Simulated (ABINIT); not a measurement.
## Geometry relaxation of Ge2Mo (part 1 of 4)

System: Ge2Mo (3 atoms in the cell).
Method: Kohn-Sham DFT of a periodic cell, r2SCAN, JTH PAW PBE v2.0, no spin polarisation (ABINIT 10.8.3).

The structure derives from a Materials Project entry.

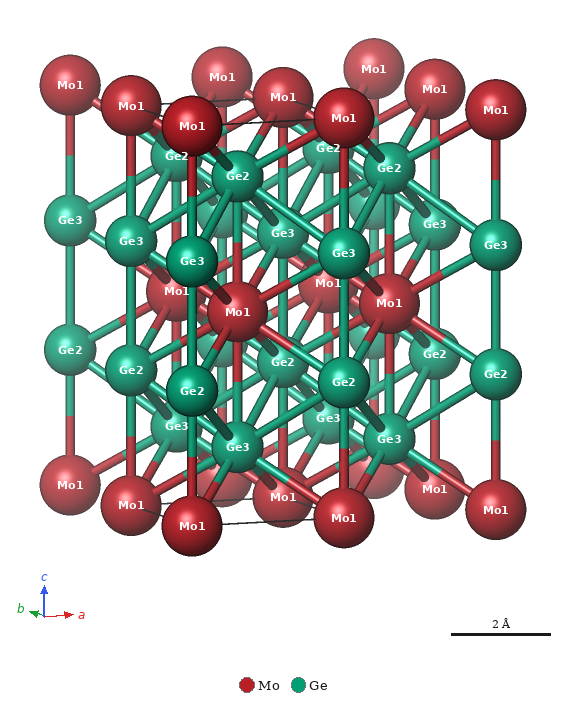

*The structure as given in the input (ball-and-stick view of the cell 2 times as large as that of the calculation, set on its symmetry axes, repeated 2 × 2 × 1, seen slightly off an axis; atoms are numbered from 1 in the order of the input). An atom can appear more than once, as a periodic image.*

Near neighbours in the periodic cell (some may lie outside the picture): Mo has 10 Ge at 2.70 to 2.77 Å; Ge has 5 Ge at 2.65 to 2.76 Å and 5 Mo at 2.70 to 2.77 Å.

## Input file
```
# Pseudopotentials
pp_dirpath "./"
pseudos "Mo.GGA_PBE-JTH.xml, Ge.GGA_PBE-JTH.xml"

# Structure
acell 3*1.0
rprim
    -3.1371276582     3.1371276582     7.7350074415
     3.1371276582    -3.1371276582     7.7350074415
     3.1371276582     3.1371276582    -7.7350074415
ntypat 2
znucl 42 32
natom 3
typat 1 2 2
xred
     0.0000000000     0.0000000000     0.0000000000
     0.3383257100     0.3383257100     0.0000000000
     0.6616742900     0.6616742900     0.0000000000
chkprim 0
chksymtnons 0
tolsym 1.0e-6

# Plane-wave basis
ecut 26.0
pawecutdg 48.0

# k points
kptopt 1
ngkpt 6 6 6
nshiftk 1
shiftk 0.0 0.0 0.0

# Exchange and correlation
ixc -497498
usekden 1
pawxcdev 0

# Bands and occupations
nband 26
occopt 3
tsmear 0.05 eV

# SCF cycle
nstep 100
tolvrs 1.0e-7

# Output
iomode 3
prtwf 0
prtden 0
prteig 0
prtebands 0
enunit 2

# Relaxation
ionmov 22
ntime 60
tolmxf 5.0e-5
optcell 2
dilatmx 1.08
ecutsm 0.5
```

Hardware: 4 threads of Arm Neoverse V2, 24 GiB of memory available, shared host.

Launch command:
```bash
mpirun --bind-to none -np 4 abinit run.abi > log 2>&1
```

## Log
```
.Version 10.8.3 of ABINIT
 Symmetries : space group I4/m m m (#139); Bravais tI (body-center tetrag.)
================================================================================
 Values of the parameters that define the memory need of the present run
     intxc =       0    ionmov =      22      iscf =      17    lmnmax =      18
     lnmax =       6     mgfft =      48  mpssoang =       3    mqgrid =    3001
     natom =       3  nloc_mem =       2    nspden =       1   nspinor =       1
    nsppol =       1      nsym =      16    n1xccc =       1    ntypat =       2
    occopt =       3   xclevel =       2
       mpw =        2464          nfft =      110592          nkpt =          30
Pmy_natom=         1
 PAW method is used; the additional fine FFT grid is defined by:
   mgfftf=        64    nfftf =    262144
================================================================================
================================================================================

--------------------------------------------------------------------------------
------------- Echo of variables that govern the present computation ------------
--------------------------------------------------------------------------------
 -outvars: echo values of preprocessed input variables --------
            acell      1.0000000000E+00  1.0000000000E+00  1.0000000000E+00 Bohr
              amu      9.59400000E+01  7.26100000E+01
          chkprim           0
      chksymtnons           0
          dilatmx      1.08000000E+00
             ecut      2.60000000E+01 Hartree
           ecutsm      5.00000000E-01 Hartree
           enunit           2
           ionmov          22
              ixc     -497498
         kptrlatt        6    0    0      0    6    0      0    0    6
          kptrlen      3.76455319E+01
            natom           3
            nband          26
            ngfft          48      48      48
          ngfftdg          64      64      64
             nkpt          30
            nstep         100
             nsym          16
            ntime          60
           ntypat           2
           occopt           3
          optcell           2
        pawecutdg      4.80000000E+01 Hartree
         pawxcdev           0
           prtden           0
        prtebands           0
           prteig           0
          prtkden           1
            prtwf           0
            rprim     -3.1371276582E+00  3.1371276582E+00  7.7350074415E+00
                       3.1371276582E+00 -3.1371276582E+00  7.7350074415E+00
                       3.1371276582E+00  3.1371276582E+00 -7.7350074415E+00
          spgroup         139
           tolsym      1.00000000E-06
           tolvrs      1.00000000E-07
           tsmear      1.83746611E-03 Hartree
            typat      1  2  2
          usekden           1
           useylm           1
           xangst      0.0000000000E+00  0.0000000000E+00  0.0000000000E+00
                       5.8186724465E-18 -4.3580320675E-17  2.7696625967E+00
                      -8.6972400172E-17  1.3120750586E-17  5.4167167261E+00
            xcart      0.0000000000E+00  0.0000000000E+00  0.0000000000E+00
                       1.0995697340E-17 -8.2354870555E-17  5.2339037690E+00
                      -1.6435401684E-16  2.4794625175E-17  1.0236111114E+01
             xred      0.0000000000E+00  0.0000000000E+00  0.0000000000E+00
                       3.3832571000E-01  3.3832571000E-01 -1.1373329521E-17
                       6.6167429000E-01  6.6167429000E-01 -2.2243180206E-17
            znucl       42.00000   32.00000

================================================================================

 chkinp: Checking input parameters for consistency.

================================================================================
== DATASET  1 ==================================================================

--- !DatasetInfo
iteration_state: {dtset: 1, }
dimensions: {natom: 3, nkpt: 30, mband: 26, nsppol: 1, nspinor: 1, nspden: 1, mpw: 2464, }
cutoff_energies: {ecut:  26.0, pawecutdg:  48.0, }
electrons: {nelect:   4.20000000E+01, charge:   0.00000000E+00, occopt:   3.00000000E+00, tsmear:   1.83746611E-03, }
meta: {optdriver: 0, ionmov: 22, optcell: 2, iscf: 17, paral_kgb: 0, }
...

 Real(R)+Recip(G) space primitive vectors, cartesian coordinates (Bohr,Bohr^-1):
 R(1)= -3.1371277  3.1371277  7.7350074  G(1)=  0.0000000  0.1593815  0.0646412
 R(2)=  3.1371277 -3.1371277  7.7350074  G(2)=  0.1593815  0.0000000  0.0646412
 R(3)=  3.1371277  3.1371277 -7.7350074  G(3)=  0.1593815  0.1593815  0.0000000
 Unit cell volume ucvol=  3.0449847E+02 bohr^3
 Angles (23,13,12)=  1.38803514E+02  1.38803514E+02  5.96745809E+01 degrees

 Coarse grid specifications (used for wave-functions):

 getcut: wavevector=  0.0000  0.0000  0.0000  ngfft=  48  48  48
         ecut(hartree)=     30.326   => boxcut(ratio)=   2.17146

 Fine grid specifications (used for densities):

 getcut: wavevector=  0.0000  0.0000  0.0000  ngfft=  64  64  64
         ecut(hartree)=     55.987   => boxcut(ratio)=   2.13087

--- Pseudopotential description ------------------------------------------------
- pspini: atom type   1  psp file is ./Mo.GGA_PBE-JTH.xml
 Pseudopotential format is: paw10
 basis_size (lnmax)=  6 (lmn_size= 18), orbitals=   0   0   1   1   2   2
 Spheres core radius: rc_sph= 2.20740211
 Shapefunction is SIN type: shapef(r)=[sin(pi*r/rshp)/(pi*r/rshp)]**2
 Radius for shape functions =  1.91008465
 Compensation charge density is not taken into account in XC energy/potential

- pspini: atom type   2  psp file is ./Ge.GGA_PBE-JTH.xml
 Pseudopotential format is: paw10
 basis_size (lnmax)=  6 (lmn_size= 18), orbitals=   0   0   1   1   2   2
 Spheres core radius: rc_sph= 2.30476891
 Shapefunction is SIN type: shapef(r)=[sin(pi*r/rshp)/(pi*r/rshp)]**2
 Radius for shape functions =  1.99988291
 Compensation charge density is not taken into account in XC energy/potential

   2.86580211E+03                                ecore*ucvol(ha*bohr**3)
--------------------------------------------------------------------------------

================================================================================

=== [ionmov=22] Limited-memory Broyden-Fletcher-Goldfarb-Shanno method
================================================================================

--- Iteration: ( 1/60) Internal Cycle: (1/1)
--------------------------------------------------------------------------------

---SELF-CONSISTENT-FIELD CONVERGENCE--------------------------------------------

--- !BeginCycle
iteration_state: {dtset: 1, itime: 1, icycle: 1, }
solver: {iscf: 17, nstep: 100, nline: 4, wfoptalg: 10, }
tolerances: {tolvrs: 1.00E-07, }
...

     iter   Etot(hartree)      deltaE(h)  residm     nres2
 ETOT  1  -229.48215012302    -2.295E+02 3.642E+00 2.928E+01
 ETOT  2  -231.27576483983    -1.794E+00 1.229E-01 3.837E+00
 ETOT  3  -231.28468829375    -8.923E-03 6.646E-02 1.267E+00
 ETOT  4  -231.28739473782    -2.706E-03 2.393E-02 3.534E-01
 ETOT  5  -231.28753408316    -1.393E-04 1.002E-02 5.426E-02
 ETOT  6  -231.28758260851    -4.853E-05 6.136E-03 4.285E-03
 ETOT  7  -231.28758380462    -1.196E-06 5.481E-03 5.931E-04
 ETOT  8  -231.28758418273    -3.781E-07 2.794E-03 3.956E-05
 ETOT  9  -231.28758422758    -4.485E-08 2.646E-03 4.869E-06
 ETOT 10  -231.28758423412    -6.539E-09 1.195E-03 5.805E-07
 ETOT 11  -231.28758423470    -5.818E-10 1.231E-03 5.778E-08

 At SCF step   11       nres2   =  5.78E-08 < tolvrs=  1.00E-07 =>converged.

Result for kinetic energy density :

--------------------------------------------------------------------------------
 Total kinetic energy density [Ha/Bohr^3]
)     Maximum=    5.4737E-01  at reduced coord.    0.5938    0.5938    0.9375
)     Minimum=    1.0419E-02  at reduced coord.    0.6094    0.1094    0.5000
   Integrated=    2.2839E+01
--------------------------------------------------------------------------------

 Cartesian components of stress tensor (hartree/bohr^3)
  sigma(1 1)= -2.72994288E-05  sigma(3 2)=  0.00000000E+00
  sigma(2 2)= -2.72994288E-05  sigma(3 1)=  0.00000000E+00
  sigma(3 3)= -5.31181240E-05  sigma(2 1)=  0.00000000E+00

--- !ResultsGS
iteration_state: {dtset: 1, itime: 1, icycle: 1, }
comment   : Summary of ground state results
lattice_vectors:
- [ -3.1371277,   3.1371277,   7.7350074, ]
- [  3.1371277,  -3.1371277,   7.7350074, ]
- [  3.1371277,   3.1371277,  -7.7350074, ]
lattice_lengths: [   8.91703,    8.91703,    8.91703, ]
lattice_angles: [138.804, 138.804,  59.675, ] # degrees, (23, 13, 12)
lattice_volume:   3.0449847E+02
convergence: {deltae: -5.818E-10, res2:  5.778E-08, residm:  1.231E-03, diffor: null, }
etotal    :  -2.31287584E+02
entropy   :   0.00000000E+00
fermie    :   4.71672022E-01
cartesian_stress_tensor: # hartree/bohr^3
- [ -2.72994288E-05,   0.00000000E+00,   0.00000000E+00, ]
- [  0.00000000E+00,  -2.72994288E-05,   0.00000000E+00, ]
- [  0.00000000E+00,   0.00000000E+00,  -5.31181240E-05, ]
pressure_GPa:   1.0564E+00
xred      :
- [  0.0000E+00,   0.0000E+00,   0.0000E+00, Mo]
- [  3.3833E-01,   3.3833E-01,  -1.1373E-17, Ge]
- [  6.6167E-01,   6.6167E-01,  -2.2243E-17, Ge]
cartesian_forces: # hartree/bohr
- [ -0.00000000E+00,  -7.22801448E-20,  -0.00000000E+00, ]
- [ -2.10879101E-19,  -6.63188108E-20,  -1.05512903E-03, ]
- [  2.10879101E-19,   1.38598956E-19,   1.05512903E-03, ]
force_length_stats: {min:   7.22801448E-20, max:   1.05512903E-03, mean:   7.03419350E-04, }
...

 Integrated electronic density in atomic spheres:
 ------------------------------------------------
 Atom  Sphere_radius  Integrated_density
    1        2.20740         11.31262834
    2        2.30477         12.41820143
    3        2.30477         12.41820143

---OUTPUT-----------------------------------------------------------------------

 Cartesian coordinates (xcart) [bohr]
  0.00000000000000E+00  0.00000000000000E+00  0.00000000000000E+00
  1.09956973403313E-17 -8.23548705552542E-17  5.23390376900154E+00
 -1.64354016838841E-16  2.47946251746036E-17  1.02361111139985E+01
 Reduced coordinates (xred)
  0.00000000000000E+00  0.00000000000000E+00  0.00000000000000E+00
  3.38325710000000E-01  3.38325710000000E-01 -1.13733295214175E-17
  6.61674290000000E-01  6.61674290000000E-01 -2.22431802064938E-17
 Cartesian forces (fcart) [Ha/bohr]; max,rms= 1.05513E-03 4.97393E-04 (free atoms)
 -0.00000000000000E+00 -7.22801448323670E-20 -0.00000000000000E+00
 -2.10879100514595E-19 -6.63188108498612E-20 -1.05512902505290E-03
  2.10879100514595E-19  1.38598955682228E-19  1.05512902505290E-03
 Gradient of E wrt nuclear positions in reduced coordinates (gred)
  2.26752041492320E-19 -2.26752041492320E-19  2.26752041492320E-19
  8.16143086052680E-03  8.16143086052681E-03 -8.16143086052680E-03
 -8.16143086052680E-03 -8.16143086052681E-03  8.16143086052680E-03
 Scale of Primitive Cell (acell) [bohr]
  1.00000000000000E+00  1.00000000000000E+00  1.00000000000000E+00
 Real space primitive translations (rprimd) [bohr]
 -3.13712765820000E+00  3.13712765820000E+00  7.73500744150000E+00
  3.13712765820000E+00 -3.13712765820000E+00  7.73500744150000E+00
  3.13712765820000E+00  3.13712765820000E+00 -7.73500744150000E+00
 Unitary Cell Volume (ucvol) [Bohr^3]=  3.04498467006686E+02
 Angles (23,13,12)= [degrees]
  1.38803514252937E+02  1.38803514252937E+02  5.96745809142673E+01
 Lengths [Bohr]
  8.91703313932090E+00  8.91703313932090E+00  8.91703313932090E+00
 Stress tensor in cartesian coordinates (strten) [Ha/bohr^3]
 -2.72994288498217E-05  0.00000000000000E+00  0.00000000000000E+00
  0.00000000000000E+00 -2.72994288498390E-05  0.00000000000000E+00
  0.00000000000000E+00  0.00000000000000E+00 -5.31181240486060E-05
 Total energy (etotal) [Ha]= -2.31287584234702E+02

--- Iteration: ( 2/60) Internal Cycle: (1/1)
--------------------------------------------------------------------------------

---SELF-CONSISTENT-FIELD CONVERGENCE--------------------------------------------

--- !BeginCycle
iteration_state: {dtset: 1, itime: 2, icycle: 1, }
solver: {iscf: 17, nstep: 100, nline: 4, wfoptalg: 10, }
tolerances: {tolvrs: 1.00E-07, }
...

     iter   Etot(hartree)      deltaE(h)  residm     nres2
 ETOT  1  -231.28764717139    -2.313E+02 1.154E-03 2.536E-01
 ETOT  2  -231.28763874270     8.429E-06 6.246E-04 6.800E-02
 ETOT  3  -231.28762078527     1.796E-05 5.522E-04 1.564E-02
 ETOT  4  -231.28761348949     7.296E-06 3.533E-04 1.013E-03
 ETOT  5  -231.28761419343    -7.039E-07 2.350E-04 7.597E-05
 ETOT  6  -231.28761424722    -5.379E-08 1.938E-04 8.170E-06
 ETOT  7  -231.28761424653     6.874E-10 5.905E-05 2.739E-07
 ETOT  8  -231.28761424488     1.652E-09 6.482E-05 7.288E-08

 At SCF step    8       nres2   =  7.29E-08 < tolvrs=  1.00E-07 =>converged.

Result for kinetic energy density :

--------------------------------------------------------------------------------
 Total kinetic energy density [Ha/Bohr^3]
)     Maximum=    5.4718E-01  at reduced coord.    0.5938    0.6406    0.9844
)     Minimum=    1.0337E-02  at reduced coord.    0.6094    0.1094    0.5000
   Integrated=    2.2828E+01
--------------------------------------------------------------------------------

 Cartesian components of stress tensor (hartree/bohr^3)
  sigma(1 1)= -9.52639383E-06  sigma(3 2)=  0.00000000E+00
  sigma(2 2)= -9.52639383E-06  sigma(3 1)=  0.00000000E+00
  sigma(3 3)= -2.04574602E-05  sigma(2 1)=  0.00000000E+00

--- !ResultsGS
iteration_state: {dtset: 1, itime: 2, icycle: 1, }
comment   : Summary of ground state results
lattice_vectors:
- [ -3.1396969,   3.1396969,   7.7473335, ]
- [  3.1396969,  -3.1396969,   7.7473335, ]
- [  3.1396969,   3.1396969,  -7.7473335, ]
lattice_lengths: [   8.92953,    8.92953,    8.92953, ]
lattice_angles: [138.829, 138.829,  59.636, ] # degrees, (23, 13, 12)
lattice_volume:   3.0548346E+02
convergence: {deltae:  1.652E-09, res2:  7.288E-08, residm:  6.482E-05, diffor: null, }
etotal    :  -2.31287614E+02
entropy   :   0.00000000E+00
fermie    :   4.69497681E-01
cartesian_stress_tensor: # hartree/bohr^3
- [ -9.52639383E-06,   0.00000000E+00,   0.00000000E+00, ]
- [  0.00000000E+00,  -9.52639383E-06,   0.00000000E+00, ]
- [  0.00000000E+00,   0.00000000E+00,  -2.04574602E-05, ]
pressure_GPa:   3.8748E-01
xred      :
- [  0.0000E+00,   0.0000E+00,   0.0000E+00, Mo]
- [  3.3788E-01,   3.3788E-01,   0.0000E+00, Ge]
- [  6.6212E-01,   6.6212E-01,   0.0000E+00, Ge]
cartesian_forces: # hartree/bohr
- [ -3.61400724E-20,  -0.00000000E+00,  -3.61400724E-20, ]
- [  3.22600041E-19,  -9.86623984E-20,   6.14522695E-04, ]
- [ -2.86459969E-19,   9.86623984E-20,  -6.14522695E-04, ]
force_length_stats: {min:   5.11097806E-20, max:   6.14522695E-04, mean:   4.09681796E-04, }
...

 Integrated electronic density in atomic spheres:
 ------------------------------------------------
 Atom  Sphere_radius  Integrated_density
    1        2.20740         11.30425647
    2        2.30477         12.40732432
    3        2.30477         12.40732432

---OUTPUT-----------------------------------------------------------------------
```

The r2SCAN cell relaxation behind this (3 atoms in its input) took 8.6 min on 4 MPI ranks of Arm Neoverse V2. The machine was shared with other jobs.
